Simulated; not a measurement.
## Run report: NbN, single-point calculation

NbN (2 atoms in the cell), computed with DFT PBEsol, scalar-relativistic, plane waves, PAW, no spin polarisation.

The structure derives from an entry of the Crystallography Open Database. It belongs to a series of runs on one base structure; here: band edges of the strained film's bulk.

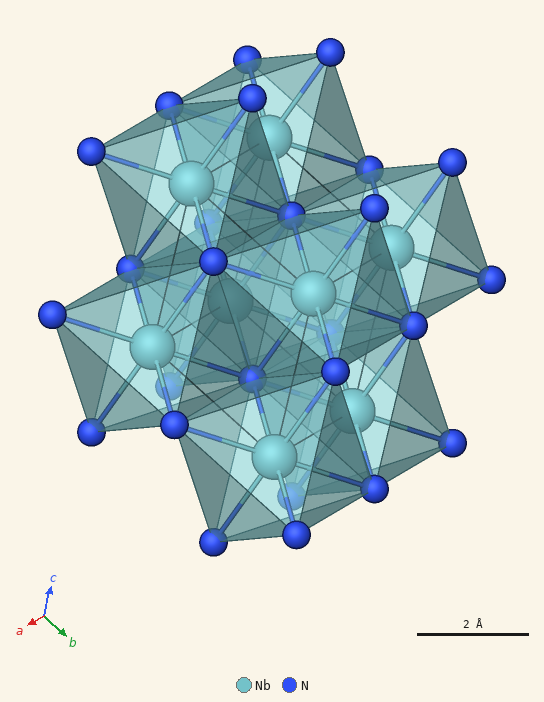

The structure as given in the input (polyhedral view of the reduced cell, seen slightly off an axis; polyhedra are completed across the faces of the cell). An atom can appear more than once, as a periodic image.

**Input file**
```yaml
crystal:
  lattice:
    - [3.0358715467, -1.794e-07, -0.0010436338]
    - [-1.794e-07, 3.0358715467, -0.0010436338]
    - [1.5171643754, 1.5171643754, 2.2061409601]
  atoms:
    - { symbol: Nb, position: [0.0, 0.0, 0.0] }
    - { symbol: "N", position: [0.5, 0.5, 0.0] }
basis:
  ecutwfc: 420
kpoints:
  mp_grid: { grid: [11, 11, 15] }
hamiltonian:
  xc: pbesol
scf:
  occupations: { method: gaussian, width: 0.1 }
output:
  forces: true
  stress: true
  eigenvalues: true
```

Machine: 2 threads of Arm Neoverse V2, 24 GiB of memory available, shared host.

Run as:
```bash
dft run input.yaml --threads 2 --pin off --max-ram 5120MiB --backend cpu --events-out ev --progress --plain --runs-dir out
```

**The program's output**
```
Engine: dft, aarch64-unknown-linux-gnu
Pseudopotentials: kind: paw
Pseudopotential: Nb, paw, valence charge 13, recommended cutoff 420 eV (normal), Nb.paw
Pseudopotential: N, paw, valence charge 5, recommended cutoff 420 eV (normal), N.paw
Functional definition: PBEsol
  exchange = pbesol_x
  correlation = pbesol_c
Crystal: 2 atoms, lattice volume = 20.343 Å³
Basis set: ecut = 420 eV, 403 PW (Γ), exchange–correlation on 48×48×48 points (8 copies of the dense FFT grid, shifted against one another)
Bands: 13, of which v1, the nominal top of the filled ones, is band 9 counted from 1 (8 counted from 0)
Symmetry: 4 space group operations
Space group: C2/m (ITA 12), of the structure as read, at distance tolerance 2.7e-5 Å
k-points: 498 of 1815
Non-local potential: Nb, projectors of the file, l = 0: 3, l = 1: 2, l = 2: 2, l = 3: 1
Non-local potential: N, projectors of the file, l = 0: 2, l = 1: 2, l = 2: 1
PAW form: soft (Blöchl's): semilocal exchange-correlation on the pseudo side does not see the compensation charge
PAW frozen core: Nb, regenerated for the run's functional, and the local potential with it (the file was generated under x = pbe(κ = 0.804, μ = 0.2195149727645171), c = pbe(β = 0.06672455060314922))
PAW frozen core: N, regenerated for the run's functional, and the local potential with it (the file was generated under x = pbe(κ = 0.804, μ = 0.2195149727645171), c = pbe(β = 0.06672455060314922))
PAW one-centre angular grid: Nb, 590 points (default); XC on 64 Gauss nodes
PAW one-centre angular grid: N, 110 points (default); XC on 64 Gauss nodes
Initial density: superposition of atomic densities (neutral atoms: chi_scale 0, normalization atom), corrected by the library's trained network
Initial wavefunctions: pseudopotential atomic-orbital guess
Functional: x = pbesol(κ = 0.804, μ = 0.12345679012345678), c = pbesol(β = 0.046)
SCF iter   1: F=—  HF=-4876.212982 eV  |F-HF|=—  |Δ(HF+E_count)|=         —  Δρ=1.15e-2  dr2=2.47e-2  ethr=1.77e-3  ⟨swp⟩=5.1  Hψ=76651  notcnv=0  defer=32
automatic band count: the SCF goes on with 17 bands, as 13 were too few: the levels above may hold too much charge
preconditioner: auto → none  [metal: Δε(μ)=0.005 eV  Ē_g=15.439 eV  σ=0.100 eV  W_gap=0.03  n_scr=8 (ndim 8)  ℏωp=26.0 eV  f_vac=0.000  D(μ)=0.97/eV (n_scr^D=14)  sad-step TF]
SCF iter   2: F=—  HF=-4876.209057 eV  |F-HF|=—  |Δ(HF+E_count)|=   3.92e-3  Δρ=7.26e-3  dr2=1.09e-2  ethr=1.37e-4  ⟨swp⟩=1.0  Hψ=12450  notcnv=0  defer=35
SCF iter   3: F=—  HF=-4876.206401 eV  |F-HF|=—  |Δ(HF+E_count)|=   2.66e-3  Δρ=7.16e-4  dr2=6.71e-5  ethr=6.03e-5  ⟨swp⟩=2.1  Hψ=8787  notcnv=0  defer=35
SCF iter   4: F=—  HF=-4876.206378 eV  |F-HF|=—  |Δ(HF+E_count)|=   2.23e-5  Δρ=1.09e-4  dr2=2.26e-6  ethr=3.73e-7  ⟨swp⟩=2.7  Hψ=11518  notcnv=0  defer=35
iter 5 did not close the SCF: its close was put off for the readings that it lacked (scf_convergence_deferred on its scf_iter line)
SCF iter   5: F=-4876.206378 eV  HF=-4876.206378 eV  |F-HF|=5.59e-9  |Δ(HF+E_count)|=   3.68e-7  Δρ=1.06e-5  dr2=1.20e-8  ethr=1.26e-8  ⟨swp⟩=2.7  Hψ=10485  notcnv=0  defer=35
SCF iter   6: F=-4876.206378 eV  HF=-4876.206378 eV  |F-HF|=8.46e-11  |Δ(HF+E_count)|=   1.66e-9  Δρ=1.09e-6  dr2=4.15e-11  ethr=6.64e-11  ⟨swp⟩=5.1  Hψ=34595  notcnv=0
SCF 1 converged in 6 iterations: F = -4876.206378 eV  dr2 = 4.15e-11
  greatest PAW one-centre occupation: 0.998 electrons in one spin orbital (limit 2), on the Nb atom at site 0 (counted from 0), in its partial waves of l = 0
SCF converged after 6 iterations
Free energy (F): -4876.206378 eV
Harris-Foulkes:  -4876.206378 eV  (|F-HF|=8.46e-11)
Internal energy: -4876.201755 eV  (E = F + TS)
E sigma→0 (E₀):  -4876.204067 eV
Entropy (-TS):   -0.004623 eV (-2.311 meV/atom)
Fermi energy:    21.404441 eV
--- Per-component energies (eV) ---
  E_band       = 3.971485
  E_kinetic    = 531.747410
  E_local      = -694.896588  (includes V_loc(G=0)·N_el)
  E_nonlocal   = 165.772199
  E_hartree    = 210.440091
  E_xc         = -236.677411
  E_vxc        = -292.121477  (∫ρ·V_xc dr)
  E_paw        = -3139.913453  (= ΣΔE_a)
  E_vpaw       = -127.410289  (= ΣTr[D̂ρ^β])
  E_aug_tail   = 0.000097  (compensation charges beyond the density's cutoff)
  E_ewald      = -1712.890909
  E_core_change = 0.216808  (= ΣΔE_core)
  E_smearing   = -0.004623  (= −TS)
  E_closure    = -0.000000  (closes the sum)
  Σ components = -4876.206378   (vs F -4876.206378, Δ=0.00e0)
--- Forces (eV/Å), atoms counted from 1 ---
  atom   1  Nb     0.00000000     0.00000000     0.00000000
  atom   2  N     -0.00000000     0.00000000     0.00000000
  max |Σ_I F_I| component: 1.58e-30 eV/Å
--- Stress (GPa, compression-positive) ---
       18.254932       0.094375      -0.008238
        0.094375      18.254932      -0.008238
       -0.008238      -0.008238       0.009110
  P = ⅓ Tr σ = 12.1730 GPa (121.730 kbar)
--- Band table (eV; the first three rows and the last of 498) ---
  k-point 0: bands = ["-34.8208", "-10.4749", "-10.4731", "-10.4586", "3.5883", "17.8811", "18.0211", "18.0213", "19.0561", "19.3986", "19.4006", "21.0234", "21.4272", "25.0861", "30.6808", "44.6128", "44.6144"]
  k-point 1: bands = ["-34.8119", "-10.5125", "-10.4909", "-10.4891", "3.7139", "16.8746", "17.7437", "17.7441", "18.8682", "19.8859", "19.8876", "21.4890", "22.0907", "25.3550", "31.0779", "43.4346", "43.4361"]
  k-point 2: bands = ["-34.7867", "-10.6589", "-10.5360", "-10.5342", "4.0347", "15.3822", "17.3677", "17.3682", "18.3846", "20.8597", "20.8612", "21.6682", "23.5482", "26.3495", "32.1782", "41.4474", "41.4488"]
  k-point 497: bands = ["-34.5934", "-11.4854", "-10.9369", "-10.8459", "4.3157", "15.7023", "15.7737", "17.0304", "17.5792", "23.5130", "24.2252", "24.5096", "26.0756", "31.1506", "31.6455", "37.8256", "38.4884"]
```

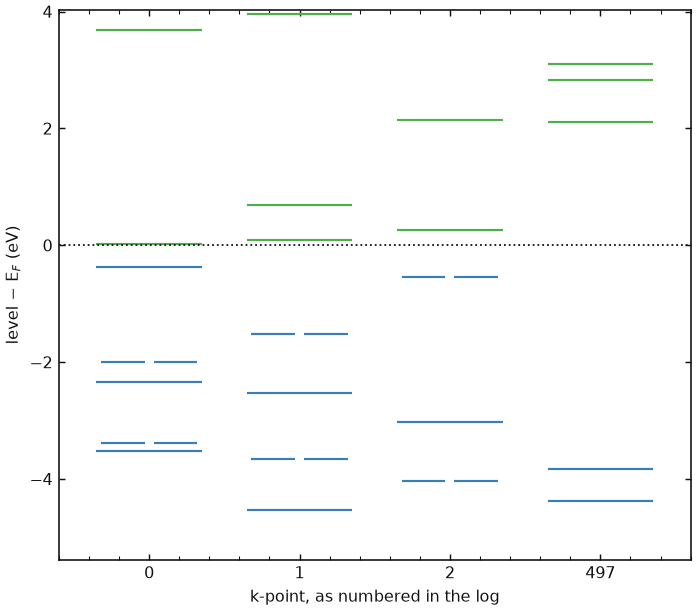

Kohn–Sham levels near the Fermi level (dotted) at the few k-points that the log prints; levels within 0.02 eV of each other stand side by side. The system is metallic on the full mesh.

**Summary**

```tsv
quantity	value
outcome	converged
space group (tolerance 0.01 Å)	I4/mmm (139)
electrons treated	18
free energy	−4876.2064 eV
Fermi energy	21.404 eV
gap on the k-point mesh	none (metallic)
pressure	12.17 GPa
largest force (length of the vector)	under 0.001 eV/Å
wall time	4.1 s (CPU time 8 s)
peak memory	0.42 GiB
```
